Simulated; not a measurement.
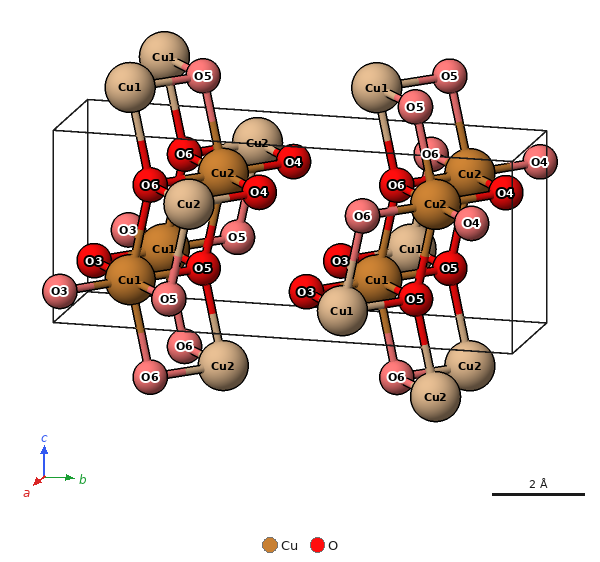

Fig. 1: The structure (ball-and-stick view of the cell 2 times as large as that of the calculation, set on its symmetry axes, seen slightly off an axis; neighbours outside the cell are drawn fainter; atoms are numbered from 1 in the order of the input).

## CuO2: single-point calculation

- system: CuO2 (Cmcm, 6 atoms in the cell)
- method: DFT PBE, scalar-relativistic, plane waves, PAW, spin-polarised

The structure derives from a Materials Project entry. It belongs to a series of runs on one base structure; here: input fault: a cutoff far under the potentials' need. Figures and captions count atoms from 1; the log counts them from 0 in places.

The program's output
```
Warning: basis.ecutwfc = 130 eV is below the records' recommended 420 eV, and the density's cutoff is lower with it unless basis.ecutrho_ratio is high enough to keep the records' density cutoff: compare with a run at a higher cutoff
Engine: dft, x86_64-unknown-linux-gnu
Pseudopotentials: kind: paw
Pseudopotential: Cu, paw, valence charge 19, recommended cutoff 420 eV (normal), Cu.paw
Pseudopotential: O, paw, valence charge 6, recommended cutoff 420 eV (normal), O.paw
Functional definition: PBE
  parameter kappa = 0.804
  parameter beta = 0.06672455060314922
  exchange = pbe_x(kappa = kappa, mu = beta*pi^2/3)
  correlation = pbe_c(beta = beta)
Crystal: 6 atoms, lattice volume = 63.942 Å³
Basis set: ecut = 130 eV, 219 PW (Γ), exchange–correlation on 48×48×36 points (8 copies of the dense FFT grid, shifted against one another)
Bands: 38, of which v1, the nominal top of the filled ones, is band 31 counted from 1 (30 counted from 0)
Symmetry: 8 space group operations
Space group: Cmcm (ITA 63), of the structure as read, at distance tolerance 4.0e-5 Å
Magnetic group: BNS 63.457 (UNI 555), of the structure as read, at distance tolerance 4.0e-5 Å
k-points: 285 of 1568
Non-local potential: Cu, projectors of the file, l = 0: 3, l = 1: 2, l = 2: 3, l = 3: 1
Non-local potential: O, projectors of the file, l = 0: 2, l = 1: 2, l = 2: 1
PAW form: soft (Blöchl's): semilocal exchange-correlation on the pseudo side does not see the compensation charge
PAW one-centre angular grid: Cu, 590 points (default); XC on 64 Gauss nodes
PAW one-centre angular grid: O, 110 points (default); XC on 64 Gauss nodes
Initial density: superposition of atomic densities (chi_scale 0.1, normalization cell, long waves kept (reshape's long-wave potential 0.24 eV rms))
Starting moments: Σ|m| = 0.78 μB on 2 of 6 sites
Initial wavefunctions: pseudopotential atomic-orbital guess
Functional: x = pbe(κ = 0.804, μ = 0.2195149727645171), c = pbe(β = 0.06672455060314922)
SCF iter   1: F=—  HF=-15174.411229 eV  |F-HF|=—  |Δ(HF+E_count)|=         —  Δρ=4.16e-1 (↑4.16e-1 ↓4.06e-1)  dr2=1.85e2  dr2_m=1.52e-1  M=0.296 μB ∫|m|=0.316 μB  β_m=0.30  ethr=3.10e-3  ⟨swp⟩=5.7  Hψ=75568  notcnv=0
preconditioner: auto → none  [metal: Δε(μ)=0.009 eV  Ē_g=12.195 eV  σ=0.100 eV  W_gap=0.05  n_scr=14 (ndim 8)  ℏωp=31.5 eV  f_vac=0.174  D(μ)=3.48/eV (n_scr^D=36)  sad-step TF]
SCF iter   2: F=—  HF=-15083.635751 eV  |F-HF|=—  |Δ(HF+E_count)|=    9.08e1  Δρ=2.27e-1 (↑2.27e-1 ↓2.17e-1)  dr2=6.04e1  dr2_m=6.79e-2  M=0.390 μB ∫|m|=0.395 μB  β_m=0.30  ethr=3.10e-3  ⟨swp⟩=3.0  Hψ=58971  notcnv=0  defer=1048
spin-set hold released at iteration 2 (site moments show no strong build): the magnetisation degrees of freedom join the quasi-Newton model from the next iteration; the mixer history was kept
SCF iter   3: F=—  HF=-15042.371740 eV  |F-HF|=—  |Δ(HF+E_count)|=    4.13e1  Δρ=1.24e-1 (↑1.15e-1 ↓1.24e-1)  dr2=6.69e1  dr2_m=7.17e-2  M=0.179 μB ∫|m|=0.203 μB  β_m=0.30  ethr=3.10e-3  ⟨swp⟩=3.1  Hψ=60610  notcnv=0  defer=1008
SCF iter   4: F=—  HF=-15037.367883 eV  |F-HF|=—  |Δ(HF+E_count)|=    5.00e0  Δρ=8.68e-2 (↑8.68e-2 ↓8.37e-2)  dr2=3.88e1  dr2_m=6.42e-3  M=0.448 μB ∫|m|=0.449 μB  β_m=0.24  ethr=3.10e-3  ⟨swp⟩=3.0  Hψ=44039  notcnv=0  defer=841
SCF iter   5: F=—  HF=-15033.223145 eV  |F-HF|=—  |Δ(HF+E_count)|=    4.14e0  Δρ=4.92e-2 (↑4.92e-2 ↓4.40e-2)  dr2=1.12e1  dr2_m=5.93e-3  M=0.367 μB ∫|m|=0.368 μB  β_m=0.48  ethr=3.10e-3  ⟨swp⟩=2.1  Hψ=39860  notcnv=0  defer=1154
SCF iter   6: F=—  HF=-15032.959545 eV  |F-HF|=—  |Δ(HF+E_count)|=   2.64e-1  Δρ=2.83e-2 (↑2.35e-2 ↓2.83e-2)  dr2=4.12e0  dr2_m=5.84e-3  M=0.247 μB ∫|m|=0.250 μB  β_m=0.50  ethr=3.10e-3  ⟨swp⟩=2.1  Hψ=39350  notcnv=0  defer=1110
SCF iter   7: F=—  HF=-15032.793421 eV  |F-HF|=—  |Δ(HF+E_count)|=   1.66e-1  Δρ=7.18e-3 (↑5.45e-3 ↓7.18e-3)  dr2=1.14e-1  dr2_m=1.46e-3  M=0.297 μB ∫|m|=0.299 μB  β_m=0.48  ethr=3.10e-3  ⟨swp⟩=1.4  Hψ=23429  notcnv=0  defer=1029
SCF iter   8: F=—  HF=-15032.816038 eV  |F-HF|=—  |Δ(HF+E_count)|=   2.26e-2  Δρ=4.97e-3 (↑4.31e-3 ↓4.97e-3)  dr2=2.82e-2  dr2_m=1.21e-3  M=0.310 μB ∫|m|=0.312 μB  β_m=0.74  ethr=1.84e-4  ⟨swp⟩=1.4  Hψ=23992  notcnv=0  defer=840
SCF iter   9: F=—  HF=-15032.828139 eV  |F-HF|=—  |Δ(HF+E_count)|=   1.21e-2  Δρ=7.19e-3 (↑4.25e-3 ↓7.19e-3)  dr2=1.88e-1  dr2_m=1.87e-3  M=0.368 μB ∫|m|=0.371 μB  β_m=0.87  ethr=4.55e-5  ⟨swp⟩=1.0  Hψ=20835  notcnv=0  defer=840  recentre
SCF iter  10: F=—  HF=-15032.848076 eV  |F-HF|=—  |Δ(HF+E_count)|=   1.99e-2  Δρ=9.85e-3 (↑9.85e-3 ↓7.15e-3)  dr2=4.35e-1  dr2_m=2.81e-3  M=0.542 μB ∫|m|=0.548 μB  β_m=0.77  ethr=4.55e-5  ⟨swp⟩=2.0  Hψ=33052  notcnv=0  defer=835
SCF iter  11: F=—  HF=-15032.833155 eV  |F-HF|=—  |Δ(HF+E_count)|=   1.49e-2  Δρ=6.17e-3 (↑6.17e-3 ↓3.01e-3)  dr2=8.22e-2  dr2_m=5.89e-3  M=0.703 μB ∫|m|=0.711 μB  β_m=0.65  ethr=4.55e-5  ⟨swp⟩=1.1  Hψ=24520  notcnv=0  defer=825
SCF iter  12: F=-15032.852599 eV  HF=-15032.847694 eV  |F-HF|=4.91e-3  |Δ(HF+E_count)|=   1.45e-2  Δρ=4.43e-3 (↑4.43e-3 ↓4.43e-3)  dr2=2.36e-3  dr2_m=1.08e-2  M=1.048 μB ∫|m|=1.060 μB  β_m=0.47  ethr=4.55e-5  ⟨swp⟩=1.4  Hψ=22923  notcnv=0  defer=825
SCF iter  13: F=-15032.862136 eV  HF=-15032.872917 eV  |F-HF|=1.08e-2  |Δ(HF+E_count)|=   2.52e-2  Δρ=6.31e-3 (↑4.58e-3 ↓6.31e-3)  dr2=2.25e-2  dr2_m=1.51e-2  M=1.446 μB ∫|m|=1.462 μB  β_m=0.33  ethr=3.81e-6  ⟨swp⟩=2.0  Hψ=34297  notcnv=0  defer=825
SCF iter  14: F=-15032.841968 eV  HF=-15032.897780 eV  |F-HF|=5.58e-2  |Δ(HF+E_count)|=   2.49e-2  Δρ=6.75e-3 (↑4.72e-3 ↓6.75e-3)  dr2=6.99e-2  dr2_m=1.23e-2  M=1.789 μB ∫|m|=1.809 μB  β_m=0.76  ethr=3.81e-6  ⟨swp⟩=2.0  Hψ=34876  notcnv=0  defer=831  recentre
SCF iter  15: F=-15032.892952 eV  HF=-15032.892372 eV  |F-HF|=5.81e-4  |Δ(HF+E_count)|=   5.41e-3  Δρ=4.48e-3 (↑4.48e-3 ↓4.45e-3)  dr2=6.79e-3  dr2_m=9.49e-3  M=1.752 μB ∫|m|=1.770 μB  β_m=0.58  ethr=3.81e-6  ⟨swp⟩=2.2  Hψ=34137  notcnv=0  defer=827
SCF iter  16: F=-15032.907348 eV  HF=-15032.907713 eV  |F-HF|=3.65e-4  |Δ(HF+E_count)|=   1.53e-2  Δρ=2.02e-3 (↑2.02e-3 ↓1.75e-3)  dr2=1.74e-3  dr2_m=1.54e-3  M=2.057 μB ∫|m|=2.079 μB  β_m=0.79  ethr=3.81e-6  ⟨swp⟩=2.0  Hψ=34520  notcnv=0  defer=834
SCF iter  17: F=-15032.901896 eV  HF=-15032.908367 eV  |F-HF|=6.47e-3  |Δ(HF+E_count)|=   6.54e-4  Δρ=2.40e-3 (↑2.40e-3 ↓9.03e-4)  dr2=7.70e-3  dr2_m=1.24e-3  M=2.320 μB ∫|m|=2.346 μB  β_m=0.79  ethr=2.80e-6  ⟨swp⟩=2.0  Hψ=35264  notcnv=0  defer=811  recentre
SCF iter  18: F=-15032.908799 eV  HF=-15032.910143 eV  |F-HF|=1.34e-3  |Δ(HF+E_count)|=   1.78e-3  Δρ=1.11e-3 (↑2.73e-4 ↓1.11e-3)  dr2=1.61e-3  dr2_m=2.45e-4  M=2.191 μB ∫|m|=2.216 μB  β_m=0.90  ethr=2.80e-6  ⟨swp⟩=2.0  Hψ=34302  notcnv=0  defer=806
SCF iter  19: F=-15032.910057 eV  HF=-15032.910024 eV  |F-HF|=3.27e-5  |Δ(HF+E_count)|=   1.18e-4  Δρ=5.63e-4 (↑5.63e-4 ↓5.38e-4)  dr2=7.99e-5  dr2_m=1.65e-4  M=2.188 μB ∫|m|=2.212 μB  β_m=0.86  ethr=2.59e-6  ⟨swp⟩=1.4  Hψ=22217  notcnv=0  defer=805
SCF iter  20: F=-15032.910249 eV  HF=-15032.910274 eV  |F-HF|=2.48e-5  |Δ(HF+E_count)|=   2.50e-4  Δρ=1.67e-4 (↑1.67e-4 ↓1.12e-4)  dr2=3.25e-5  dr2_m=7.87e-6  M=2.247 μB ∫|m|=2.271 μB  β_m=0.81  ethr=1.29e-7  ⟨swp⟩=2.0  Hψ=34500  notcnv=0  defer=803
SCF iter  21: F=-15032.910282 eV  HF=-15032.910284 eV  |F-HF|=1.35e-6  |Δ(HF+E_count)|=   9.64e-6  Δρ=5.39e-5 (↑5.39e-5 ↓4.14e-5)  dr2=2.31e-6  dr2_m=1.09e-6  M=2.240 μB ∫|m|=2.265 μB  β_m=0.90  ethr=5.24e-8  ⟨swp⟩=1.5  Hψ=23037  notcnv=0  defer=803
SCF iter  22: F=-15032.910285 eV  HF=-15032.910285 eV  |F-HF|=9.12e-8  |Δ(HF+E_count)|=   1.21e-6  Δρ=2.73e-5 (↑2.69e-5 ↓2.73e-5)  dr2=1.86e-7  dr2_m=4.00e-7  M=2.236 μB ∫|m|=2.260 μB  β_m=0.90  ethr=3.72e-9  ⟨swp⟩=2.0  Hψ=33950  notcnv=0  defer=803
SCF iter  23: F=-15032.910285 eV  HF=-15032.910285 eV  |F-HF|=1.52e-9  |Δ(HF+E_count)|=   5.68e-7  Δρ=5.47e-6 (↑3.23e-6 ↓5.47e-6)  dr2=8.64e-9  dr2_m=8.04e-9  M=2.238 μB ∫|m|=2.262 μB  β_m=0.86  ethr=1.61e-10  ⟨swp⟩=7.9  Hψ=68656  notcnv=0
SCF iter  24: F=-15032.910285 eV  HF=-15032.910285 eV  |F-HF|=3.26e-9  |Δ(HF+E_count)|=   8.37e-9  Δρ=1.82e-6 (↑7.20e-7 ↓1.82e-6)  dr2=4.21e-9  dr2_m=7.32e-10  M=2.238 μB ∫|m|=2.262 μB  ethr=1.39e-11  ⟨swp⟩=2.5  Hψ=44011  notcnv=0
SCF 1 converged in 24 iterations: F = -15032.910285 eV  dr2 = 4.21e-9
  greatest PAW one-centre occupation: 1.257 electrons in one spin orbital (limit 2), on the Cu atom at site 1 (counted from 0), in its partial waves of l = 1
```

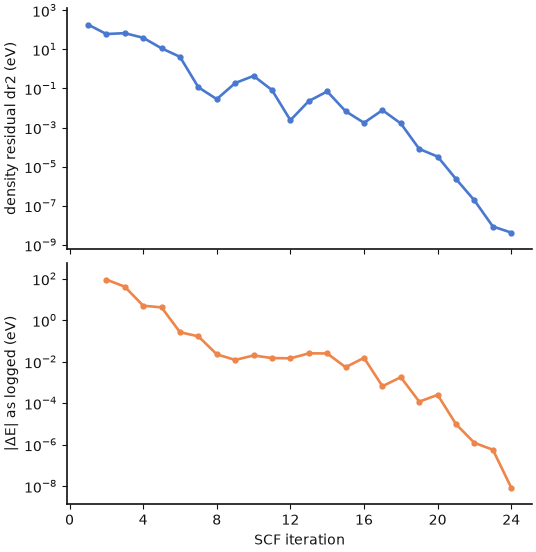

Fig. 2: Convergence of the self-consistent field: density residual dr2 and size of the energy change against the SCF iteration. The residual falls unevenly and jumps up by a factor of two or more 5 times on the way down.

```
at 3 of the mixer's solves, the last at iteration 13, it left a direction of its history that read negative out of its fit and stepped the other way along it
SCF converged after 24 iterations
Magnetization: 2.2376 μB (32.1188 up, 29.8812 down)
Absolute magnetization: 2.2620 μB (∫|ρ↑−ρ↓|, with the PAW one-centre terms)
Spin contamination: 0.0328 ħ² per cell (⟨S²⟩ above its minimum at these occupations)
Per-site moments (μB) at R_I (Å): [(0.017967861301915074, 0.7663001259711121), (0.017967861301915203, 0.7663001259711121), (0.16759492844980695, 0.7663001259711121), (0.16759492844980686, 0.7663001259711121), (0.6524569467122804, 0.7831532600912476), (0.6524569467122807, 0.7831532600912476)]
Free energy (F): -15032.910285 eV
Harris-Foulkes:  -15032.910285 eV  (|F-HF|=3.26e-9)
Internal energy: -15032.889769 eV  (E = F + TS)
E sigma→0 (E₀):  -15032.900027 eV
Entropy (-TS):   -0.020516 eV (-3.419 meV/atom)
Fermi energy:    6.931957 eV
--- Per-component energies (eV) ---
  E_band       = -1578.324514
  E_kinetic    = 1629.322798
  E_local      = -11472.633816  (includes V_loc(G=0)·N_el)
  E_nonlocal   = 1102.967990
  E_hartree    = 4723.093651
  E_xc         = -528.892528
  E_vxc        = -679.415800  (∫ρ·V_xc dr)
  E_paw        = -4133.443203  (= ΣΔE_a)
  E_vpaw       = -1601.399384  (= ΣTr[D̂ρ^β])
  E_aug_tail   = -3.352438  (compensation charges beyond the density's cutoff)
  E_ewald      = -6349.952223
  E_smearing   = -0.020516  (= −TS)
  E_closure    = 0.000000  (closes the sum)
  Σ components = -15032.910285   (vs F -15032.910285, Δ=0.00e0)
--- Forces (eV/Å), atoms counted from 1 ---
  atom   1  Cu     0.00000000    -2.12165501    -0.00000000
  atom   2  Cu     0.00000000     2.12165501     0.00000000
  atom   3  O      0.00000000     2.41314300     0.00000000
  atom   4  O      0.00000000    -2.41314300    -0.00000000
  atom   5  O      0.00000000    -6.97772904    -0.00000000
  atom   6  O      0.00000000     6.97772904     0.00000000
  max |Σ_I F_I| component: 0.00e0 eV/Å
--- Stress (GPa, compression-positive) ---
      -45.242543      -0.000000       0.000000
       -0.000000     -78.649305      -0.000000
        0.000000      -0.000000      -8.864961
  P = ⅓ Tr σ = -44.2523 GPa (-442.523 kbar)
--- Band table (eV; the first three rows and the last of 570) ---
  k-point 0 ↑: bands = ["-123.4572", "-122.8633", "-80.5086", "-79.4581", "-79.0284", "-78.4852", "-77.8177", "-76.8169", "-17.2946", "-16.5256", "-16.1499", "-15.6948", "-9.3504", "-7.9968", "-7.9699", "-7.4362", "-6.9329", "-6.5689", "-6.4425", "-6.0275", "-4.0715", "-2.2151", "2.5555", "3.6788", "3.9477", "5.1958", "5.2477", "5.2972", "5.7536", "6.3710", "6.6101", "7.1352", "7.3367", "7.6298", "12.1856", "17.8344", "19.1878", "20.2095"]
  k-point 1 ↑: bands = ["-122.1000", "-122.0771", "-79.6151", "-79.1973", "-77.5778", "-77.5621", "-75.4006", "-75.1730", "-17.1233", "-16.2968", "-16.1056", "-15.6884", "-8.6052", "-7.5465", "-7.3824", "-6.8385", "-6.1558", "-5.2029", "-4.5992", "-3.6404", "-3.5766", "-3.4330", "3.2980", "3.5621", "3.7047", "5.3732", "5.6111", "5.6789", "5.9570", "6.7008", "6.9340", "7.3442", "7.6538", "8.0036", "13.1350", "17.8888", "18.8452", "19.9833"]
  k-point 2 ↑: bands = ["-122.6018", "-122.0363", "-79.7960", "-79.4900", "-78.0510", "-78.0354", "-75.4240", "-75.2646", "-17.0613", "-16.4349", "-16.2059", "-15.7539", "-7.6593", "-7.6002", "-7.3920", "-7.2560", "-6.8806", "-5.4219", "-4.5769", "-4.5344", "-3.6730", "-3.3856", "2.8248", "3.5492", "3.9444", "5.6030", "5.6555", "5.6848", "5.9398", "6.0652", "6.6496", "7.0080", "7.3982", "7.9625", "14.0719", "17.8078", "18.4017", "19.4043"]
  k-point 284 ↓: bands = ["-124.2207", "-124.2207", "-81.3632", "-81.3632", "-80.9368", "-80.9368", "-77.5308", "-77.5308", "-16.1359", "-16.1359", "-15.4269", "-15.4269", "-9.5226", "-9.5226", "-7.9103", "-7.9103", "-7.5811", "-7.5811", "-6.3550", "-6.3550", "-6.1603", "-6.1603", "3.9612", "3.9612", "4.1828", "4.1828", "5.6458", "5.6458", "6.5244", "6.5244", "6.8574", "6.8574", "7.4175", "7.4175", "17.2593", "17.2593", "17.8691", "17.8691"]
--- Löwdin populations: 6 sites ---
  site symbol       q [e]    m [muB]
     0     Cu     17.6344    -0.0020
     1     Cu     17.6344    -0.0020
     2      O      6.2058     0.2280
     3      O      6.2058     0.2280
     4      O      6.3087     0.8896
     5      O      6.3087     0.8896
  spilling = 0.027452 (of n_electrons = 62.000000)
```

File populations.tsv
```
# site	symbol	l	j	q_up	q_dn
# orbitals = lowdin
# n_electrons = 62.000000
# spilling = 0.027452
0	Cu	0_3S	-	0.991252	0.991200
0	Cu	0_4S	-	0.241023	0.255948
0	Cu	1_3P	-	2.925002	2.923548
0	Cu	2_3D	-	4.658934	4.647499
1	Cu	0_3S	-	0.991252	0.991200
1	Cu	0_4S	-	0.241023	0.255948
1	Cu	1_3P	-	2.925002	2.923548
1	Cu	2_3D	-	4.658934	4.647499
2	O	0_2S	-	0.975748	0.976054
2	O	1_2P	-	2.241163	2.012885
3	O	0_2S	-	0.975748	0.976054
3	O	1_2P	-	2.241163	2.012885
4	O	0_2S	-	0.970519	0.969716
4	O	1_2P	-	2.628636	1.739871
5	O	0_2S	-	0.970519	0.969716
5	O	1_2P	-	2.628636	1.739871
```

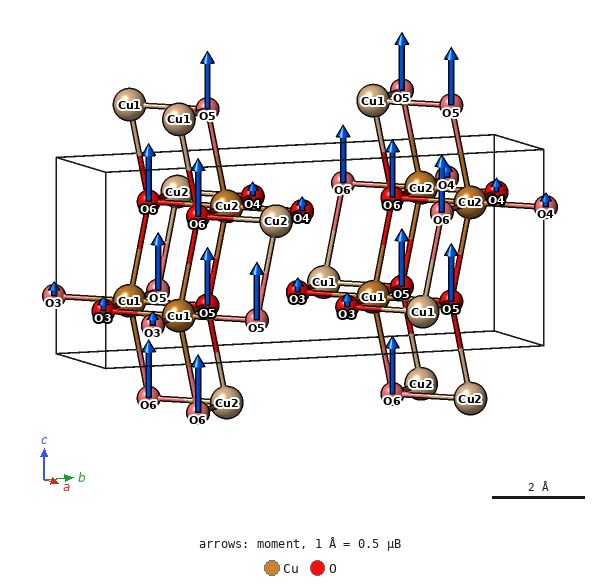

Fig. 3: Magnetic moments of the sites as blue arrows (ball-and-stick view of the cell 2 times as large as that of the calculation, set on its symmetry axes, seen slightly off an axis; neighbours outside the cell are drawn fainter; atoms are numbered from 1 in the order of the input); small moments hardly show. The run is collinear, so the axis drawn is arbitrary. Site moments: O5, O6 (0.65 μB); O3, O4 (0.17 μB). They are counted near the atoms and needn't add up to the moment of the cell.

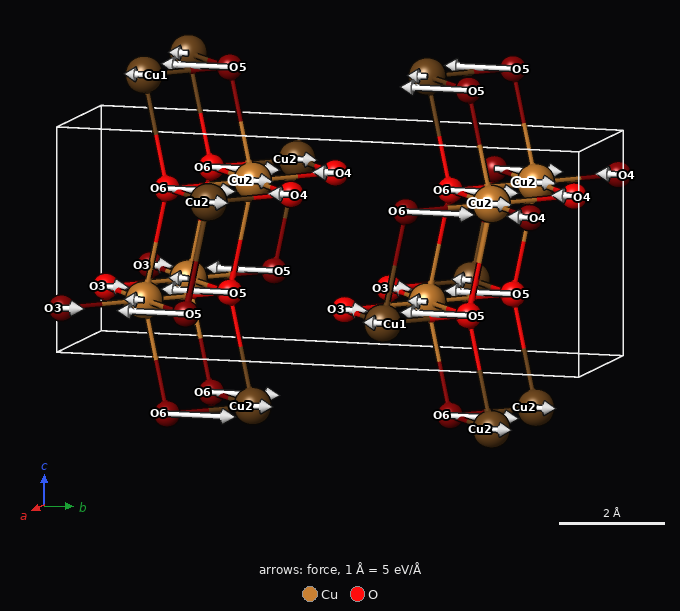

Fig. 4: Forces on the atoms as white arrows (ball-and-stick view of the cell 2 times as large as that of the calculation, set on its symmetry axes, seen slightly off an axis; neighbours outside the cell are drawn fainter; atoms are numbered from 1 in the order of the input). The largest act on O5, O6 (6.98 eV/Å); O3, O4 (2.41 eV/Å); Cu1, Cu2 (2.12 eV/Å). The geometry is not a stationary point of this energy.

The run was set up as follows.

The input
```yaml
crystal:
  lattice:
    - [1.412615, -5.210747, 0.0]
    - [1.412615, 5.210747, 0.0]
    - [0.0, 0.0, 4.343424]
  atoms:
    - { symbol: Cu, position: [0.832747, 0.167253, 0.25] }
    - { symbol: Cu, position: [0.167253, 0.832747, 0.75] }
    - { symbol: O, position: [0.448514, 0.551486, 0.25], spin: 0.39 }
    - { symbol: O, position: [0.551486, 0.448514, 0.75], spin: 0.39 }
    - { symbol: O, position: [0.21103, 0.78897, 0.25] }
    - { symbol: O, position: [0.78897, 0.21103, 0.75] }
basis:
  ecutwfc: 130
kpoints:
  mp_grid: { grid: [14, 14, 8] }
hamiltonian:
  xc: pbe
scf:
  occupations: { method: gaussian, width: 0.1 }
  max_iter: 70
output:
  forces: true
  stress: true
  eigenvalues: true
  populations: true
magnetization:
  spin_polarized: true
```

Command:
```bash
dft run input.yaml --threads 1 --pin off --max-ram 2560MiB --backend cpu --events-out ev --progress --plain --runs-dir out
```

Key numbers

| quantity | value |
| --- | --- |
| outcome | converged |
| space group (tolerance 0.01 Å) | Cmcm (63) |
| electrons treated | 62 |
| free energy | −15032.9103 eV |
| Fermi energy | 6.932 eV |
| gap on the k-point mesh | none (metallic) |
| net moment of the cell | 2.24 μB |
| integrated absolute moment | 2.26 μB |
| pressure | −44.25 GPa |
| largest force (length of the vector) | 6.978 eV/Å |
| hardware | 1 thread of Intel Xeon @ 2.50GHz (Skylake/Cascade Lake), 189 GiB of memory available, shared host |
| wall time | 1.7 min |
| peak memory | 0.51 GiB |

Notes

The program warns: the cutoff is below the recommended one.
